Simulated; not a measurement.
Molecular dynamics, with input and output: C₂H₆N₂Si (part 1 of 2)

C₂H₆N₂Si, SMILES C=C1N[SiH]1N, computed with RKS PBE-d3bjatm/6-31G*.

The geometry comes from this level: PBE0-D4/def2-TZVP.

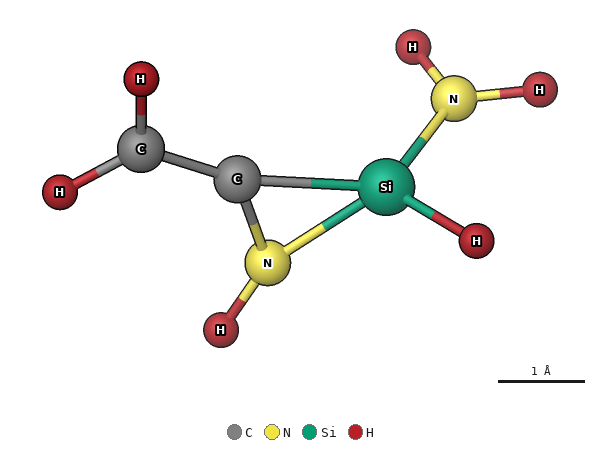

*The structure as given in the input (ball-and-stick view, seen at a tilt).*

Input file
```yaml
crystal:
  periodic: [false, false, false]
  atoms:
    - {symbol: C, position_ang: [0.100772, -1.965729, 1.012440]}
    - {symbol: C, position_ang: [-0.008861, -0.903413, 0.222899]}
    - {symbol: N, position_ang: [-0.994799, -0.401450, -0.648711]}
    - {symbol: Si, position_ang: [0.357271, 0.624745, -0.671532]}
    - {symbol: N, position_ang: [0.293877, 2.194778, -0.054378]}
    - {symbol: H, position_ang: [0.996726, -2.118601, 1.598689]}
    - {symbol: H, position_ang: [-0.691837, -2.703787, 1.094960]}
    - {symbol: H, position_ang: [-1.824123, -0.862163, -0.987857]}
    - {symbol: H, position_ang: [1.240021, 0.671392, -1.856086]}
    - {symbol: H, position_ang: [-0.193957, 2.448189, 0.787315]}
    - {symbol: H, position_ang: [0.790408, 2.959139, -0.477138]}
basis:
  gaussian: {orbitals: "6-31G*"}
hamiltonian: {xc: {name: PBE}, dispersion: d3bjatm}
md: {timestep: 0.5 fs, n_steps: 30, ensemble: nve, temperature: 1000, initial_velocities: maxwell_boltzmann, seed: 176}
```

Hardware: 4 threads of Arm Neoverse V2, 23 GiB of memory available, shared host.

Launch command:
```bash
dft run in.yaml --threads 4 --pin off --events-out ev --progress --plain --max-ram 10444MiB
```

What the program printed
```
Functional definition: PBE
  name "PBE"
  cite "Perdew, Burke & Ernzerhof, Phys. Rev. Lett. 77, 3865 (1996) doi:10.1103/PhysRevLett.77.3865"
  parent pbe
  parameter kappa = 0.804
  parameter beta = 0.06672455060314922
  exchange = pbe_x(kappa = kappa, mu = beta*pi^2/3)
  correlation = pbe_c(beta = beta)
1156 factors; their error is unknown
mean field evaluation 1: about -13001.7868 eV, gradient 8.5e1 eV
mean field evaluation 2: about -12971.4816 eV, gradient 1.4e2 eV
mean field evaluation 4: about -13016.5462 eV, gradient 1.8e1 eV
mean field evaluation 8: about -13017.3639 eV, gradient 8.3e-2 eV
mean field evaluation 16: about -13017.2786 eV, gradient 1.1e-4 eV
mean field -13017.27856298 eV, -478.3761637611 hartree, gradient 2.7e-5 eV, S^2 0.000000; 0 other end points of the search recorded, 0 dependent functions left out
the calculation of the forces begins
reference -13017.27859513 eV, -478.3761649428 hartree; 23, 23 occupied and 68, 68 virtual orbitals, 1156 factors
md step     0: t =     0.00 fs  T =  1000.0 K  F+E_penalty+E_count = -13017.50730192 eV  E_kin = 1.163340 eV  conserved = -13016.34396193 eV  (28 SCF iters)
these checks for a lower state are left out or cut short: starts, cluster_reference, orbital_swaps, neighbouring_geometries, increment
1156 factors; their error is unknown
mean field -13017.26092834 eV, -478.3755157002 hartree, gradient 1.4e-5 eV, S^2 0.000000; 0 other end points of the search recorded, 0 dependent functions left out
the calculation of the forces begins
reference -13017.26096047 eV, -478.3755168808 hartree; 23, 23 occupied and 68, 68 virtual orbitals, 1156 factors
md step     1: t =     0.50 fs  T =   985.3 K  F+E_penalty+E_count = -13017.48927610 eV  E_kin = 1.146218 eV  conserved = -13016.34305774 eV  (32 SCF iters)
[... from here on the SCF iterations and repeated set-up lines of each step are left out, up to the last step ...]
md step     2: t =     1.00 fs  T =   919.2 K  F+E_penalty+E_count = -13017.41058094 eV  E_kin = 1.069317 eV  conserved = -13016.34126366 eV  (32 SCF iters)
md step     3: t =     1.50 fs  T =   823.4 K  F+E_penalty+E_count = -13017.29726615 eV  E_kin = 0.957880 eV  conserved = -13016.33938575 eV  (33 SCF iters)
md step     4: t =     2.00 fs  T =   722.2 K  F+E_penalty+E_count = -13017.17802119 eV  E_kin = 0.840142 eV  conserved = -13016.33787951 eV  (33 SCF iters)
md step     5: t =     2.50 fs  T =   635.8 K  F+E_penalty+E_count = -13017.07653737 eV  E_kin = 0.739620 eV  conserved = -13016.33691694 eV  (33 SCF iters)
md step     6: t =     3.00 fs  T =   577.4 K  F+E_penalty+E_count = -13017.00824435 eV  E_kin = 0.671721 eV  conserved = -13016.33652321 eV  (33 SCF iters)
md step     7: t =     3.50 fs  T =   552.6 K  F+E_penalty+E_count = -13016.97953189 eV  E_kin = 0.642852 eV  conserved = -13016.33667956 eV  (32 SCF iters)
md step     8: t =     4.00 fs  T =   559.2 K  F+E_penalty+E_count = -13016.98792884 eV  E_kin = 0.650568 eV  conserved = -13016.33736089 eV  (32 SCF iters)
md step     9: t =     4.50 fs  T =   588.1 K  F+E_penalty+E_count = -13017.02261963 eV  E_kin = 0.684103 eV  conserved = -13016.33851662 eV  (32 SCF iters)
md step    10: t =     5.00 fs  T =   623.7 K  F+E_penalty+E_count = -13017.06557400 eV  E_kin = 0.725574 eV  conserved = -13016.34000045 eV  (32 SCF iters)
md step    11: t =     5.50 fs  T =   647.2 K  F+E_penalty+E_count = -13017.09434340 eV  E_kin = 0.752887 eV  conserved = -13016.34145668 eV  (32 SCF iters)
md step    12: t =     6.00 fs  T =   641.1 K  F+E_penalty+E_count = -13017.08809550 eV  E_kin = 0.745858 eV  conserved = -13016.34223716 eV  (32 SCF iters)
md step    13: t =     6.50 fs  T =   598.4 K  F+E_penalty+E_count = -13017.03772627 eV  E_kin = 0.696166 eV  conserved = -13016.34156073 eV  (32 SCF iters)
md step    14: t =     7.00 fs  T =   530.9 K  F+E_penalty+E_count = -13016.95683710 eV  E_kin = 0.617605 eV  conserved = -13016.33923254 eV  (33 SCF iters)
md step    15: t =     7.50 fs  T =   469.5 K  F+E_penalty+E_count = -13016.88272016 eV  E_kin = 0.546158 eV  conserved = -13016.33656237 eV  (33 SCF iters)
md step    16: t =     8.00 fs  T =   446.9 K  F+E_penalty+E_count = -13016.85566551 eV  E_kin = 0.519839 eV  conserved = -13016.33582678 eV  (33 SCF iters)
md step    17: t =     8.50 fs  T =   471.6 K  F+E_penalty+E_count = -13016.88637822 eV  E_kin = 0.548609 eV  conserved = -13016.33776912 eV  (30 SCF iters)
md step    18: t =     9.00 fs  T =   520.3 K  F+E_penalty+E_count = -13016.94579319 eV  E_kin = 0.605245 eV  conserved = -13016.34054783 eV  (32 SCF iters)
md step    19: t =     9.50 fs  T =   557.8 K  F+E_penalty+E_count = -13016.99087262 eV  E_kin = 0.648865 eV  conserved = -13016.34200728 eV  (32 SCF iters)
md step    20: t =    10.00 fs  T =   562.6 K  F+E_penalty+E_count = -13016.99621711 eV  E_kin = 0.654518 eV  conserved = -13016.34169863 eV  (32 SCF iters)
md step    21: t =    10.50 fs  T =   534.9 K  F+E_penalty+E_count = -13016.96267904 eV  E_kin = 0.622229 eV  conserved = -13016.34044962 eV  (32 SCF iters)
md step    22: t =    11.00 fs  T =   487.8 K  F+E_penalty+E_count = -13016.90668292 eV  E_kin = 0.567533 eV  conserved = -13016.33914957 eV  (32 SCF iters)
md step    23: t =    11.50 fs  T =   437.4 K  F+E_penalty+E_count = -13016.84706414 eV  E_kin = 0.508850 eV  conserved = -13016.33821422 eV  (32 SCF iters)
md step    24: t =    12.00 fs  T =   395.8 K  F+E_penalty+E_count = -13016.79813622 eV  E_kin = 0.460459 eV  conserved = -13016.33767753 eV  (32 SCF iters)
md step    25: t =    12.50 fs  T =   370.5 K  F+E_penalty+E_count = -13016.76844759 eV  E_kin = 0.430997 eV  conserved = -13016.33745058 eV  (33 SCF iters)
md step    26: t =    13.00 fs  T =   364.6 K  F+E_penalty+E_count = -13016.76169594 eV  E_kin = 0.424212 eV  conserved = -13016.33748424 eV  (33 SCF iters)
md step    27: t =    13.50 fs  T =   377.8 K  F+E_penalty+E_count = -13016.77735068 eV  E_kin = 0.439552 eV  conserved = -13016.33779826 eV  (33 SCF iters)
md step    28: t =    14.00 fs  T =   405.7 K  F+E_penalty+E_count = -13016.81043666 eV  E_kin = 0.472004 eV  conserved = -13016.33843304 eV  (33 SCF iters)
md step    29: t =    14.50 fs  T =   439.9 K  F+E_penalty+E_count = -13016.85113346 eV  E_kin = 0.511754 eV  conserved = -13016.33937923 eV  (32 SCF iters)
these checks for a lower state are left out or cut short: starts, cluster_reference, orbital_swaps, neighbouring_geometries, increment
1156 factors; their error is unknown
mean field -13016.66490084 eV, -478.3536120936 hartree, gradient 2.1e-5 eV, S^2 0.000000; 0 other end points of the search recorded, 0 dependent functions left out
the calculation of the forces begins
reference -13016.66493333 eV, -478.3536132875 hartree; 23, 23 occupied and 68, 68 virtual orbitals, 1156 factors
1156 factors; their error is unknown
mean field evaluation 256: about -13016.6649 eV, gradient 2.1e-5 eV
mean field -13016.66490084 eV, -478.3536120936 hartree, gradient 2.1e-5 eV, S^2 0.000000; 1 other end points of the search recorded, 0 dependent functions left out
the calculation of the forces begins
reference -13016.66493333 eV, -478.3536132875 hartree; 23, 23 occupied and 68, 68 virtual orbitals, 1156 factors
md step    30: t =    15.00 fs  T =   468.3 K  F+E_penalty+E_count = -13016.88528063 eV  E_kin = 0.544789 eV  conserved = -13016.34049146 eV  (52 SCF iters)
```

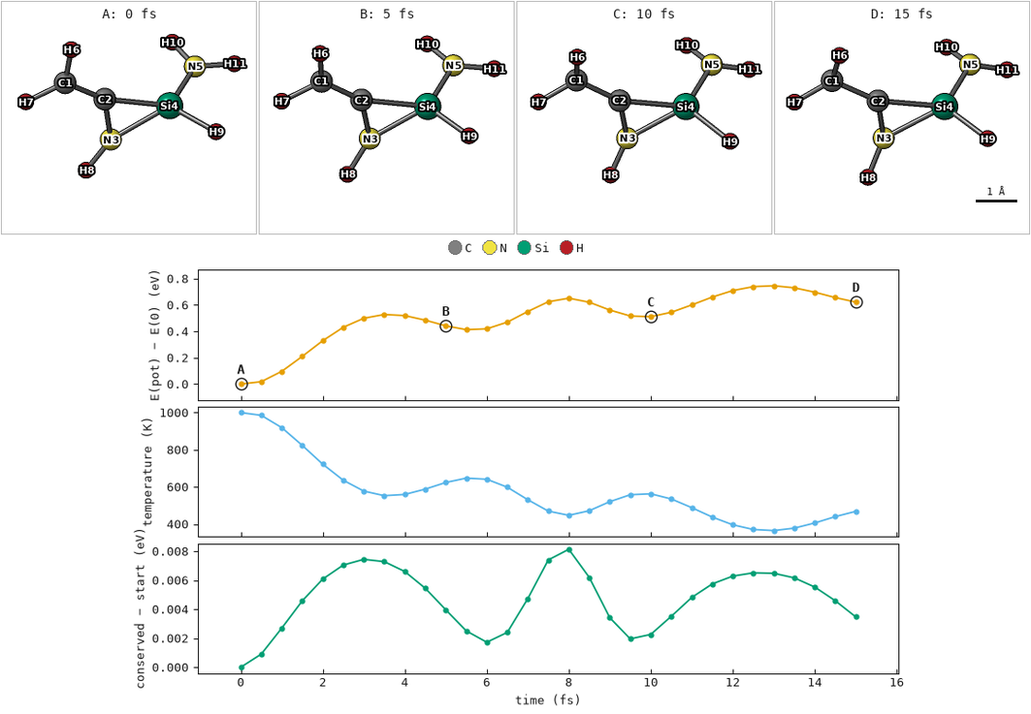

*Frames of the molecular dynamics (ball-and-stick, seen at a tilt) above the curves, on which the letters mark them.*

The trajectory kept here has 31 frames over 15 fs. The temperature starts at 1000 K, ranges from 365 to 1000 K and averages 457 K over the second half. The potential energy ends 0.622 eV above its first value. The conserved quantity stays within 0.0081 eV. After an unweighted best fit of the last frame on the first, the root-mean-square displacement is 0.21 Å, and H6 has moved furthest (0.36 Å).

```
Total energy: -13016.88531312 eV, -478.3617120953 hartree
Atom 0 at     0.053002    -2.071421     1.135894 Å, force     0.816995     2.156963    -2.814360 eV/Å
Atom 1 at     0.069452    -1.018895     0.177963 Å, force    -0.924634    -0.311937     1.280217 eV/Å
Atom 2 at    -1.004239    -0.376334    -0.613718 Å, force    -0.479231    -1.052655    -0.244805 eV/Å
Atom 3 at     0.365379     0.660069    -0.709027 Å, force    -0.012929    -0.367489     0.882911 eV/Å
Atom 4 at     0.308673     2.282286    -0.037743 Å, force     0.235537     1.074113    -1.045415 eV/Å
Atom 5 at     1.050788    -2.439731     1.517897 Å, force    -1.279646     0.326354    -0.063565 eV/Å
Atom 6 at    -0.890324    -2.642265     1.158651 Å, force     0.456625    -0.272662     0.298431 eV/Å
Atom 7 at    -1.747949    -0.796012    -1.247061 Å, force     0.956838     0.247439     1.137918 eV/Å
Atom 8 at     1.128419     0.613588    -1.979682 Å, force     0.233251     0.318596    -0.054262 eV/Å
Atom 9 at    -0.354843     2.566169     0.676884 Å, force    -0.217915    -0.620747     0.456653 eV/Å
Atom 10 at     0.466882     3.178646    -0.575126 Å, force     0.215110    -1.497975     0.166276 eV/Å
Dipole moment:    -0.207689     0.480479    -0.330801 e Å
```

Trajectory as extended XYZ (Å, eV, eV/Å), 31 frames, from step=0 to step=30
```
11
Properties=species:S:1:pos:R:3:forces:R:3 step=0 time_fs=0.0 energy=-13017.50730 temperature=1000.0
C     0.1008   -1.9657    1.0124    0.0867  -0.4098   0.3263
C    -0.0089   -0.9034    0.2229    0.1743   0.1384  -0.0039
N    -0.9948   -0.4014   -0.6487   -0.5048   0.0563  -0.1638
Si    0.3573    0.6247   -0.6715    0.5667   0.0330  -0.2111
N     0.2939    2.1948   -0.0544   -0.0057   0.2174   0.0005
H     0.9967   -2.1186    1.5987    0.2960  -0.0926   0.2267
H    -0.6918   -2.7038    1.0950   -0.2602  -0.2753   0.0453
H    -1.8241   -0.8622   -0.9879   -0.5215  -0.2879  -0.2158
H     1.2400    0.6714   -1.8561    0.1711   0.0467  -0.2442
H    -0.1940    2.4482    0.7873   -0.2652   0.1286   0.4777
H     0.7904    2.9591   -0.4771    0.2627   0.4452  -0.2377
11
Properties=species:S:1:pos:R:3:forces:R:3 step=1 time_fs=0.5 energy=-13017.48928 temperature=985.3
C     0.1002   -1.9649    1.0160    0.1107  -0.8140   0.5457
C    -0.0069   -0.9115    0.2226    0.1979   0.5472  -0.2205
N    -0.9903   -0.3966   -0.6476   -1.6704  -0.7210  -0.5118
Si    0.3563    0.6255   -0.6737    0.4670   0.1137   0.1987
N     0.2945    2.1996   -0.0534   -0.4403  -0.1242   0.5398
H     0.9931   -2.1554    1.6017    0.2613   0.0637   0.1304
H    -0.6905   -2.7058    1.0995   -0.3180  -0.2435   0.0026
H    -1.8412   -0.8690   -1.0104    0.5199   0.2888   0.2327
H     1.2220    0.6566   -1.8473    0.4110   0.0968  -0.5431
H    -0.2102    2.4453    0.7976    0.0946   0.0542  -0.0931
H     0.7828    2.9538   -0.4892    0.3664   0.7384  -0.2815
11
Properties=species:S:1:pos:R:3:forces:R:3 step=2 time_fs=1.0 energy=-13017.41058 temperature=919.2
C     0.0996   -1.9642    1.0197    0.1589  -1.2367   0.7878
C    -0.0049   -0.9195    0.2222    0.2093   0.9377  -0.4367
N    -0.9861   -0.3918   -0.6465   -2.5709  -1.3597  -0.7728
Si    0.3554    0.6262   -0.6758    0.3721   0.2045   0.5996
N     0.2951    2.2044   -0.0524   -0.7931  -0.4013   0.9850
H     0.9901   -2.1920    1.6050    0.1839   0.2319   0.0096
H    -0.6898   -2.7084    1.1041   -0.3547  -0.1907  -0.0399
H    -1.8570   -0.8751   -1.0323    1.3066   0.7254   0.6021
H     1.2049    0.6420   -1.8398    0.6454   0.1406  -0.8393
H    -0.2262    2.4425    0.8077    0.4285   0.0029  -0.6059
H     0.7761    2.9502   -0.5019    0.4141   0.9455  -0.2895
11
Properties=species:S:1:pos:R:3:forces:R:3 step=3 time_fs=1.5 energy=-13017.29727 temperature=823.4
C     0.0990   -1.9637    1.0236    0.2142  -1.6622   1.0307
C    -0.0028   -0.9273    0.2218    0.2128   1.3005  -0.6430
N    -0.9824   -0.3872   -0.6456   -3.2142  -1.8595  -0.9418
Si    0.3546    0.6269   -0.6779    0.2949   0.2997   0.9687
N     0.2956    2.2091   -0.0512   -1.0214  -0.5910   1.2758
H     0.9875   -2.2281    1.6084    0.0809   0.4089  -0.1232
H    -0.6901   -2.7114    1.1085   -0.3708  -0.1204  -0.0804
H    -1.8697   -0.8794   -1.0528    1.8486   1.0274   0.8834
H     1.1893    0.6278   -1.8343    0.8566   0.1777  -1.1093
H    -0.2412    2.4397    0.8163    0.7071  -0.0186  -1.0183
H     0.7703    2.9489   -0.5152    0.3913   1.0376  -0.2428
11
Properties=species:S:1:pos:R:3:forces:R:3 step=4 time_fs=2.0 energy=-13017.17802 temperature=722.2
C     0.0985   -1.9636    1.0276    0.2596  -2.0701   1.2514
C    -0.0007   -0.9348    0.2212    0.2136   1.6256  -0.8288
N    -0.9792   -0.3830   -0.6449   -3.6408  -2.2374  -1.0316
Si    0.3537    0.6277   -0.6799    0.2505   0.3930   1.2810
N     0.2958    2.2137   -0.0497   -1.1086  -0.6845   1.3848
H     0.9851   -2.2632    1.6114   -0.0295   0.5886  -0.2545
H    -0.6912   -2.7147    1.1128   -0.3689  -0.0376  -0.1170
H    -1.8780   -0.8813   -1.0713    2.1876   1.2171   1.0847
H     1.1758    0.6140   -1.8314    1.0258   0.2087  -1.3271
H    -0.2546    2.4369    0.8225    0.9140  -0.0104  -1.3103
H     0.7655    2.9500   -0.5292    0.2968   1.0070  -0.1325
11
Properties=species:S:1:pos:R:3:forces:R:3 step=5 time_fs=2.5 energy=-13017.07654 temperature=635.8
C     0.0980   -1.9639    1.0319    0.2815  -2.4377   1.4281
C     0.0014   -0.9420    0.2204    0.2167   1.9036  -0.9837
N    -0.9766   -0.3792   -0.6443   -3.8925  -2.5106  -1.0584
Si    0.3529    0.6285   -0.6818    0.2524   0.4775   1.5131
N     0.2959    2.2182   -0.0480   -1.0608  -0.6927   1.3117
H     0.9826   -2.2969    1.6139   -0.1307   0.7631  -0.3727
H    -0.6932   -2.7181    1.1168   -0.3531   0.0519  -0.1481
H    -1.8811   -0.8803   -1.0871    2.3652   1.3172   1.2178
H     1.1648    0.6007   -1.8318    1.1362   0.2353  -1.4686
H    -0.2657    2.4341    0.8255    1.0415   0.0243  -1.4759
H     0.7614    2.9536   -0.5435    0.1437   0.8682   0.0367
11
Properties=species:S:1:pos:R:3:forces:R:3 step=6 time_fs=3.0 energy=-13017.00824 temperature=577.4
C     0.0976   -1.9647    1.0365    0.2710  -2.7430   1.5433
C     0.0036   -0.9488    0.2195    0.2258   2.1262  -1.0987
N    -0.9747   -0.3758   -0.6439   -3.9978  -2.6900  -1.0339
Si    0.3521    0.6294   -0.6836    0.3089   0.5463   1.6483
N     0.2958    2.2226   -0.0461   -0.8981  -0.6431   1.0753
H     0.9799   -2.3288    1.6155   -0.2102   0.9240  -0.4687
H    -0.6960   -2.7214    1.1204   -0.3278   0.1416  -0.1725
H    -1.8785   -0.8762   -1.1000    2.4106   1.3427   1.2911
H     1.1565    0.5880   -1.8356    1.1766   0.2604  -1.5162
H    -0.2743    2.4313    0.8251    1.0858   0.0818  -1.5151
H     0.7577    2.9593   -0.5577   -0.0448   0.6531   0.2470
11
Properties=species:S:1:pos:R:3:forces:R:3 step=7 time_fs=3.5 energy=-13016.97953 temperature=552.6
C     0.0973   -1.9661    1.0415    0.2237  -2.9669   1.5842
C     0.0058   -0.9552    0.2183    0.2427   2.2872  -1.1669
N    -0.9735   -0.3729   -0.6437   -3.9677  -2.7779  -0.9615
Si    0.3513    0.6302   -0.6852    0.4208   0.5939   1.6808
N     0.2955    2.2269   -0.0441   -0.6451  -0.5708   0.7028
H     0.9766   -2.3584    1.6159   -0.2590   1.0636  -0.5364
H    -0.6997   -2.7244    1.1237   -0.2977   0.2258  -0.1892
H    -1.8701   -0.8688   -1.1098    2.3355   1.2995   1.3056
H     1.1510    0.5758   -1.8431    1.1444   0.2867  -1.4633
H    -0.2803    2.4287    0.8210    1.0447   0.1586  -1.4298
H     0.7538    2.9665   -0.5713   -0.2421   0.4004   0.4737
11
Properties=species:S:1:pos:R:3:forces:R:3 step=8 time_fs=4.0 energy=-13016.98793 temperature=559.2
C     0.0970   -1.9680    1.0467    0.1389  -3.0954   1.5433
C     0.0081   -0.9612    0.2169    0.2675   2.3833  -1.1847
N    -0.9730   -0.3704   -0.6437   -3.7946  -2.7682  -0.8342
Si    0.3506    0.6312   -0.6867    0.5800   0.6164   1.6169
N     0.2952    2.2310   -0.0418   -0.3239  -0.5093   0.2226
H     0.9727   -2.3855    1.6150   -0.2722   1.1752  -0.5725
H    -0.7040   -2.7268    1.1264   -0.2669   0.2993  -0.1977
H    -1.8561   -0.8583   -1.1164    2.1337   1.1836   1.2536
H     1.1482    0.5644   -1.8541    1.0454   0.3164  -1.3160
H    -0.2839    2.4265    0.8134    0.9165   0.2521  -1.2224
H     0.7494    2.9746   -0.5838   -0.4244   0.1466   0.6911
11
Properties=species:S:1:pos:R:3:forces:R:3 step=9 time_fs=4.5 energy=-13017.02262 temperature=588.1
C     0.0967   -1.9706    1.0522    0.0181  -3.1198   1.4183
C     0.0105   -0.9666    0.2153    0.2980   2.4140  -1.1514
N    -0.9731   -0.3684   -0.6438   -3.4537  -2.6472  -0.6337
Si    0.3499    0.6322   -0.6880    0.7718   0.6130   1.4735
N     0.2947    2.2351   -0.0396    0.0479  -0.4844  -0.3376
H     0.9681   -2.4098    1.6128   -0.2472   1.2536  -0.5757
H    -0.7090   -2.7285    1.1287   -0.2384   0.3584  -0.1981
H    -1.8371   -0.8450   -1.1201    1.7826   0.9821   1.1171
H     1.1480    0.5537   -1.8682    0.8933   0.3505  -1.0912
H    -0.2852    2.4249    0.8030    0.7015   0.3595  -0.8984
H     0.7439    2.9832   -0.5946   -0.5739  -0.0795   0.8771
```

Time and hardware: the run behind this (11 atoms in its input) took 29 s of wall time on 4 threads of Arm Neoverse V2. The machine was shared, and the program was a development build.
